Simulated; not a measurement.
# How many bands does the GW gap of CsPbBr3 (Pm-3m) need?

Wanted: a G0W0 gap for CsPbBr3 (Pm-3m) that is converged in bands and cutoff, or an estimate of the limit.

Main program and level: unnamed code; G0W0 on PBE, plane waves, PAW.

### 1. The structure

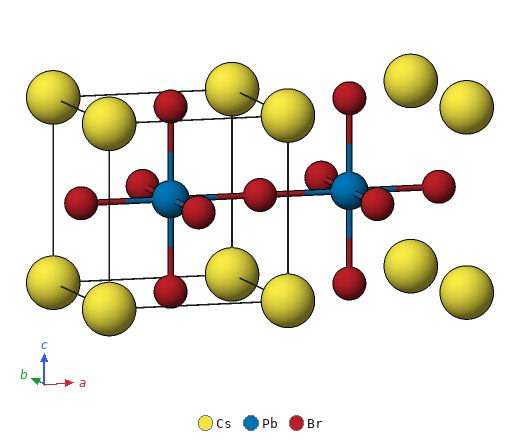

The cell as given, slightly off an axis (caesium yellow, lead blue, bromine red). 2×1×1 cells are drawn. Some periodic images of atoms are drawn too.

As a file:

```cif
data_structure
_symmetry_space_group_name_H-M 'Pm-3m'
_symmetry_Int_Tables_number 221
_cell_length_a 5.8700
_cell_length_b 5.8700
_cell_length_c 5.8700
_cell_angle_alpha 90.000
_cell_angle_beta 90.000
_cell_angle_gamma 90.000
_cell_volume 202.26
loop_
_atom_site_label
_atom_site_type_symbol
_atom_site_symmetry_multiplicity
_atom_site_Wyckoff_symbol
_atom_site_fract_x
_atom_site_fract_y
_atom_site_fract_z
_atom_site_occupancy
Cs1 Cs 1 a 0.00000 0.00000 0.00000 1
Pb1 Pb 1 b 0.50000 0.50000 0.50000 1
Br1 Br 3 c 0.00000 0.50000 0.50000 1
```

The cell and positions come from the Crystallography Open Database and are kept as given unless a step says otherwise. Spin-orbit coupling is left out unless a step names it.

### 2. 459 empty bands, screening to 100 eV

G0W0 replaces the xc potential by the self-energy, built once from these orbitals. Only a window of levels is corrected, while the sums run over the empty bands that the input names. This step takes hard PAW files.

Contents of input.yaml:

```yaml
crystal:
  lattice:
    - [5.87, 0.0, 0.0]
    - [0.0, 5.87, 0.0]
    - [0.0, 0.0, 5.87]
  atoms:
    - { symbol: Cs, position: [0.0, 0.0, 0.0] }
    - { symbol: Pb, position: [0.5, 0.5, 0.5] }
    - { symbol: Br, position: [0.0, 0.5, 0.5] }
    - { symbol: Br, position: [0.5, 0.0, 0.5] }
    - { symbol: Br, position: [0.5, 0.5, 0.0] }
kpoints:
  mp_grid: { grid: [4, 4, 4] }
hamiltonian:
  xc: pbe
  pseudopotentials: { kind: paw, source: dft }
scf:
  occupations: { method: fixed }
gw:
  n_empty_bands: 459
  ecut_chi: 100.0
  qp_bands: [v2, c2]
  qp_kpoints: band_edges
  screening: { model: contour_deformation }
```

Started as:

```
dft run input.yaml --threads 4 --pin off --max-ram 138240MiB --backend cuda --events-out ev --progress --plain --runs-dir out --devices 1 --max-vram 26GiB
```

Numbers of over 12 decimals in the logs are rounded to 6 here.

What it wrote:

```text
GPUs: using 1 of 1 available (devices: 1).
Engine: dft, x86_64-unknown-linux-gnu
Pseudopotentials: kind: paw
Pseudopotential: Cs, paw, valence charge 9, recommended cutoff 520 eV (normal), Cs.paw
Pseudopotential: Pb, paw, valence charge 22, recommended cutoff 580 eV (normal), Pb.paw
Pseudopotential: Br, paw, valence charge 17, recommended cutoff 680 eV (normal), Br.paw
Functional definition: PBE
  parameter kappa = 0.804
  parameter beta = 0.066725
  exchange = pbe_x(kappa = kappa, mu = beta*pi^2/3)
  correlation = pbe_c(beta = beta)
device memory: the entry about to start is reckoned to put 5.6 GiB on a device that reports 73.4 GiB free (of which the cap on the GPU budget leaves the run 26.0 GiB)
GPU FFT provider: cuFFT
GPU libraries: cuBLAS 13.8.2, cuFFT 12.4.0, cuSOLVER 12.3.4
Crystal: 5 atoms, lattice volume = 202.262 Å³
Basis set: ecut = 680 eV, 8217 PW (Γ)
Bands: 50, of which v1, the nominal top of the filled ones, is band 41 counted from 1 (40 counted from 0)
Symmetry: 48 space group operations
Space group: Pm-3m (ITA 221), of the structure as read, at distance tolerance 5.9e-5 Å
k-points: 10 of 64
Non-local potential: Cs, projectors of the file, l = 0: 3, l = 1: 2, l = 2: 2, l = 3: 3
Non-local potential: Pb, projectors of the file, l = 0: 3, l = 1: 3, l = 2: 3, l = 3: 2
Non-local potential: Br, projectors of the file, l = 0: 2, l = 1: 2, l = 2: 3, l = 3: 1
PAW form: soft (Blöchl's): semilocal exchange-correlation on the pseudo side does not see the compensation charge
PAW one-centre angular grid: Cs, 194 points (default); XC on 64 Gauss nodes
PAW one-centre angular grid: Pb, 590 points (default); XC on 64 Gauss nodes
PAW one-centre angular grid: Br, 590 points (default); XC on 64 Gauss nodes
Initial density: superposition of atomic densities (chi_scale 0.1, normalization cell, long waves kept (reshape's long-wave potential 0.00 eV rms))
Initial wavefunctions: pseudopotential atomic-orbital guess
GPU buffer pool allocated for 125000 grid points (all kernels)
GPU transforms: local potential and band sums: pruned to the plane-wave sphere, on 50×50×50
Functional: x = pbe(κ = 0.804, μ = 0.219515), c = pbe(β = 0.066725)
SCF iter   1: F=—  HF=-39408.607037 eV  |F-HF|=—  |Δ(HF+E_count)|=         —  Δρ=3.63e-2  dr2=4.71e0  ethr=3.10e-3  ⟨swp⟩=11.3  Hψ=2388  notcnv=0  defer=59
preconditioner: auto → Resta (q_TF=auto, 2.347 Å⁻¹)  ε∞=2.6  [insulator: Δε(μ)=1.073 eV  Ē_g=13.273 eV  n_scr=32 (ndim 8)  ℏωp=16.9 eV  f_vac=0.153  ε∞_Penn≈2.6]
SCF iter   2: F=—  HF=-39406.906614 eV  |F-HF|=—  |Δ(HF+E_count)|=    1.70e0  Δρ=1.24e-2  dr2=8.16e-1  ethr=3.10e-3  ⟨swp⟩=5.7  Hψ=1109  notcnv=0  defer=64
SCF iter   3: F=—  HF=-39406.506141 eV  |F-HF|=—  |Δ(HF+E_count)|=   4.00e-1  Δρ=4.22e-3  dr2=1.10e-1  ethr=9.95e-4  ⟨swp⟩=5.2  Hψ=1082  notcnv=0  defer=66
SCF iter   4: F=—  HF=-39406.471832 eV  |F-HF|=—  |Δ(HF+E_count)|=   3.43e-2  Δρ=1.65e-3  dr2=7.87e-3  ethr=1.34e-4  ⟨swp⟩=5.4  Hψ=1042  notcnv=0  defer=66
SCF iter   5: F=—  HF=-39406.472914 eV  |F-HF|=—  |Δ(HF+E_count)|=   1.08e-3  Δρ=2.29e-4  dr2=1.39e-4  ethr=9.60e-6  ⟨swp⟩=5.2  Hψ=1053  notcnv=0  defer=70
SCF iter   6: F=—  HF=-39406.473106 eV  |F-HF|=—  |Δ(HF+E_count)|=   1.92e-4  Δρ=7.76e-5  dr2=1.51e-5  ethr=1.69e-7  ⟨swp⟩=4.3  Hψ=1071  notcnv=0  defer=68
SCF iter   7: F=—  HF=-39406.473121 eV  |F-HF|=—  |Δ(HF+E_count)|=   1.56e-5  Δρ=3.30e-5  dr2=1.65e-6  ethr=1.84e-8  ⟨swp⟩=3.3  Hψ=995  notcnv=0  defer=69
SCF iter   8: F=-39406.473122 eV  HF=-39406.473122 eV  |F-HF|=1.01e-7  |Δ(HF+E_count)|=   1.56e-7  Δρ=4.42e-6  dr2=5.88e-8  ethr=1.22e-10  ⟨swp⟩=26.6  Hψ=4878  notcnv=0
SCF 1 converged in 8 iterations: F = -39406.473122 eV  dr2 = 5.88e-8
  greatest PAW one-centre occupation: 1.000 electrons in one spin orbital (limit 2), on the Pb atom at site 1 (counted from 0), in its partial waves of l = 0
device memory: the entry about to start is reckoned to put 7.0 GiB (of the 7.1 GiB reckoned in all, the device holds 0.1 GiB already) on a device that reports 73.3 GiB free (of which the cap on the GPU budget leaves the run 25.9 GiB)
NSCF: frozen V_eff on 10 k-points
the band table was solved once the SCF had ended and its energy, with any forces and stress, was formed, with the checks that follow a solve (2362 applications of the Hamiltonian). They found nothing against the state; the energy, forces and stress were not computed again (output.eigenvalues in the input reference)
device memory: the entry about to start is reckoned to put 8.0 GiB on a device that reports 73.4 GiB free (of which the cap on the GPU budget leaves the run 26.0 GiB)
NSCF: frozen V_eff on 10 k-points
G₀W₀ screening: q 1/10
[... further progress lines ...]
SCF converged after 8 iterations
Free energy (F): -39406.473122 eV
Harris-Foulkes:  -39406.473122 eV  (|F-HF|=1.01e-7)
Internal energy: -39406.473122 eV  (E = F + TS)
E sigma→0 (E₀):  -39406.473122 eV
Fermi energy:    5.222741 eV
--- Per-component energies (eV) ---
  E_band       = -2556.780970
  E_kinetic    = 1550.205514
  E_local      = -17885.760906  (includes V_loc(G=0)·N_el)
  E_nonlocal   = -997.625577
  E_hartree    = 6774.285573
  E_xc         = -855.004310
  E_vxc        = -820.056970  (∫ρ·V_xc dr)
  E_paw        = -20460.729464  (= ΣΔE_a)
  E_vpaw       = 2047.906998  (= ΣTr[D̂ρ^β])
  E_aug_tail   = -0.000433  (compensation charges beyond the density's cutoff)
  E_ewald      = -7531.843520
  E_smearing   = -0.000000  (= −TS)
  E_closure    = -0.000000  (closes the sum)
  Σ components = -39406.473122   (vs F -39406.473122, Δ=0.00e0)
--- Band table (eV; the first three rows and the last of 10) ---
  k-point 0: bands = [... 37 lower, 3.0382, 3.1572, 3.1572, 3.1572, 8.2130, 9.2999, 9.2999, 10.0551, ... 5 higher]
  k-point 1: bands = [... 37 lower, 2.9719, 3.0975, 3.0975, 3.1858, 8.7817, 9.5189, 9.6986, 9.7440, ... 5 higher]
  k-point 2: bands = [... 37 lower, 2.9088, 3.0488, 3.0488, 3.7761, 7.7957, 9.6560, 10.2717, 10.3207, ... 5 higher]
  k-point 9: bands = [... 37 lower, 3.5269, 3.5269, 3.5269, 5.2227, 6.7536, 6.7536, 6.7536, 9.7067, ... 5 higher]
--- G₀W₀: contour deformation, 7 samples at zero and on the imaginary axis and 2 off it, 64 q-points, 459 empty bands' worth ---
  eigenvalues of the whole cell's RPA ε∞ on this k-mesh (on a slab, of 1 + 4πα/V) = 5.7008, 5.7008, 5.7008; static W/v taken at q = 0 is 0.175415
  bands read: the sum over 500 bands ends inside a degenerate multiplet in 2 slots, whose members it reads at an even weight; the widest, k=0: bands 500 to 502 (counted from 1) at 1/3 each
  gw.qp_kpoints: band_edges: 3 of 10 stored k-points solved, in 1 pass; an edge of the gap read off the rows below is read off those points alone
    valence top: of the k-points left out ik 5 came nearest to being solved in a further pass, in band 41 (counted from 1, as in the quasiparticle table): it holds the edge there only if its correction is more favourable than any solved in that band by at least 0.710 eV; those differ by 0.529 eV
    conduction bottom: of the k-points left out ik 7 came nearest to being solved in a further pass, in band 42 (counted from 1, as in the quasiparticle table): it holds the edge there only if its correction is more favourable than any solved in that band by at least 0.428 eV; those differ by 0.135 eV
    ik  band        ε_KS         Σx   Σc(E_QP)       V_xc       Z   E_QP_lin       E_QP  E_QP is
     0    40      3.1572   -19.2679     2.7478   -15.4355  0.7392     2.0296     2.0727  root
     0    41      3.1572   -19.2679     2.7478   -15.4355  0.7392     2.0296     2.0727  root
     0    42      8.2130    -3.7262    -3.2655    -7.2236  0.8200     8.4460     8.4450  root
     0    43      9.2999    -3.3938    -3.2709    -7.0332  0.8184     9.6712     9.6683  root
     8    40      3.5209   -19.5554     2.7042   -15.7546  0.7436     2.3818     2.4245  root
     8    41      4.6557   -18.9586     1.1303   -17.2007  0.7692     4.0192     4.0281  root
     8    42      7.0360    -8.6178    -3.2505   -12.2355  0.7879     7.4061     7.4033  root
     8    43      7.0360    -8.6178    -3.2505   -12.2355  0.7879     7.4061     7.4033  root
     9    40      3.5269   -19.5745     2.7029   -15.7757  0.7437     2.3885     2.4311  root
     9    41      5.2227   -19.1689     0.8709   -17.7422  0.7744     4.6606     4.6669  root
     9    42      6.7536    -8.1298    -3.2259   -11.7004  0.7917     7.1006     7.0983  root
     9    43      6.7536    -8.1298    -3.2259   -11.7004  0.7917     7.1006     7.0983  root
```

Wall time 19 s (1 × NVIDIA H100 80GB HBM3 (shared by 3 runs) with 4 threads of AMD EPYC 7R13 (Zen 3), shared host); peak memory 2.4 GiB; 33 s of CPU time.

The column dr2 measures how far the density is from self-consistency, as an energy; F and HF (Harris–Foulkes) agree once it is small.

Numbers from this step:

| Property | Result |
| --- | --- |
| bands summed | 500 |
| RPA ε∞ on this mesh (eigenvalues) | 5.701, 5.701, 5.701 |
| plane waves in the screening matrix | 461 |
| q-points in the mesh | 64 |
| G0W0 gap on the mesh | 2.431 eV |
| k of the valence top | -0.5, -0.5, -0.5 |
| k of the conduction bottom | -0.5, -0.5, -0.5 |
| starting gap on the mesh | 1.531 eV |
| Z at the valence top | 0.7744 |
| Z at the conduction bottom | 0.7917 |
| least direct G0W0 gap on the computed points | 2.431 eV |

The gap on the mesh goes from 1.53 eV to 2.43 eV, a correction of +0.90 eV. Between the two edge states, bare exchange in place of the xc potential would open the gap by 5.00 eV, and correlation takes back 4.10 eV.

### 3. 929 empty bands, screening to 160 eV

Another rung: the empty bands reach about as high as the screening cutoff, so the two stay in balance.

input.yaml, as its differences from that of step 2:

```diff
@@ -19,4 +19,4 @@
 gw:
-  n_empty_bands: 459
-  ecut_chi: 100.0
+  n_empty_bands: 929
+  ecut_chi: 160.0
   qp_bands: [v2, c2]
```

What it wrote:

```text
GPUs: using 1 of 1 available (devices: 1).
[...]
GPU FFT provider: cuFFT
GPU libraries: cuBLAS 13.8.2, cuFFT 12.4.0, cuSOLVER 12.3.4
Crystal: 5 atoms, lattice volume = 202.262 Å³
Basis set: ecut = 680 eV, 8217 PW (Γ)
Bands: 50, of which v1, the nominal top of the filled ones, is band 41 counted from 1 (40 counted from 0)
Symmetry: 48 space group operations
[...]
k-points: 10 of 64
[...]
GPU buffer pool allocated for 125000 grid points (all kernels)
[...]
SCF iter   1: F=—  HF=-39408.607037 eV  |F-HF|=—  |Δ(HF+E_count)|=         —  Δρ=3.63e-2  dr2=4.71e0  ethr=3.10e-3  ⟨swp⟩=11.3  Hψ=2388  notcnv=0  defer=59
[...]
SCF iter   8: F=-39406.473122 eV  HF=-39406.473122 eV  |F-HF|=1.01e-7  |Δ(HF+E_count)|=   1.56e-7  Δρ=4.42e-6  dr2=5.88e-8  ethr=1.22e-10  ⟨swp⟩=26.6  Hψ=4878  notcnv=0
SCF 1 converged in 8 iterations: F = -39406.473122 eV  dr2 = 5.88e-8
[...]
NSCF: frozen V_eff on 10 k-points
[...]
G₀W₀ screening: q 1/10
[... further progress lines ...]
SCF converged after 8 iterations
Free energy (F): -39406.473122 eV
[...]
Internal energy: -39406.473122 eV  (E = F + TS)
E sigma→0 (E₀):  -39406.473122 eV
Fermi energy:    5.222741 eV
[...]
--- Band table (eV; the first three rows and the last of 10) ---
  k-point 0: bands = [... 37 lower, 3.0382, 3.1572, 3.1572, 3.1572, 8.2130, 9.2999, 9.2999, 10.0551, ... 5 higher]
  k-point 1: bands = [... 37 lower, 2.9719, 3.0975, 3.0975, 3.1858, 8.7817, 9.5189, 9.6986, 9.7440, ... 5 higher]
  k-point 2: bands = [... 37 lower, 2.9088, 3.0488, 3.0488, 3.7761, 7.7957, 9.6560, 10.2717, 10.3207, ... 5 higher]
  k-point 9: bands = [... 37 lower, 3.5269, 3.5269, 3.5269, 5.2227, 6.7536, 6.7536, 6.7536, 9.7067, ... 5 higher]
[...]
0    40      3.1572   -19.2679     2.5722   -15.4355  0.7383     1.8323     1.8970  root
     0    41      3.1572   -19.2679     2.5722   -15.4355  0.7383     1.8323     1.8970  root
     0    42      8.2130    -3.7262    -3.3186    -7.2236  0.8200     8.3925     8.3919  root
     0    43      9.2999    -3.3938    -3.3182    -7.0332  0.8183     9.6232     9.6210  root
     8    40      3.5209   -19.5554     2.5205   -15.7546  0.7425     2.1754     2.2407  root
     8    41      4.6557   -18.9586     0.9046   -17.2007  0.7678     3.7843     3.8024  root
     8    42      7.0360    -8.6178    -3.3728   -12.2355  0.7874     7.2822     7.2810  root
     8    43      7.0360    -8.6178    -3.3728   -12.2355  0.7874     7.2822     7.2810  root
     9    40      3.5269   -19.5745     2.5187   -15.7757  0.7426     2.1816     2.2469  root
     9    41      5.2227   -19.1689     0.6274   -17.7422  0.7728     4.4090     4.4234  root
     9    42      6.7536    -8.1298    -3.3378   -11.7004  0.7913     6.9874     6.9863  root
     9    43      6.7536    -8.1298    -3.3378   -11.7004  0.7913     6.9874     6.9863  root
```

It took 34 s on 1 × NVIDIA H100 80GB HBM3 (shared by 3 runs) with 4 threads; peak memory 4.2 GiB.

This step gave:

```
bands summed                                 : 970
RPA ε∞ on this mesh (eigenvalues)            : 5.697, 5.697, 5.697
plane waves in the screening matrix          : 925
q-points in the mesh                         : 64
G0W0 gap on the mesh                         : 2.563 eV
k of the valence top                         : -0.5, -0.5, -0.5
k of the conduction bottom                   : -0.5, -0.5, -0.5
starting gap on the mesh                     : 1.531 eV
Z at the valence top                         : 0.7728
Z at the conduction bottom                   : 0.7913
least direct G0W0 gap on the computed points : 2.563 eV
```

Against the run with 4×4×4 mesh, 459 empty bands, screening to 100 eV, hard PAW files, the gap moves by +0.13 eV.

(Part 1 of 2 ends here.)

[Paths, hosts, dates, memory and timing lines, banners, echoed tables and standing remarks are left out of the program output.]

[Logs are printed without paths, hosts, clocks, repeated set-up lines and the standing remarks that a program may print on its own settings, such as how far it seeks lower states.]

[Runs of the session that timed out or met a known fault of the program may be left out.]

[Cells called generated may have been cut or substituted from an entry of the Crystallography Open Database or the Materials Project.]

[Hosts, paths, dates, database ids (printed as entryN), source tags and the programs' standing remarks are cut or masked in the printed files.]
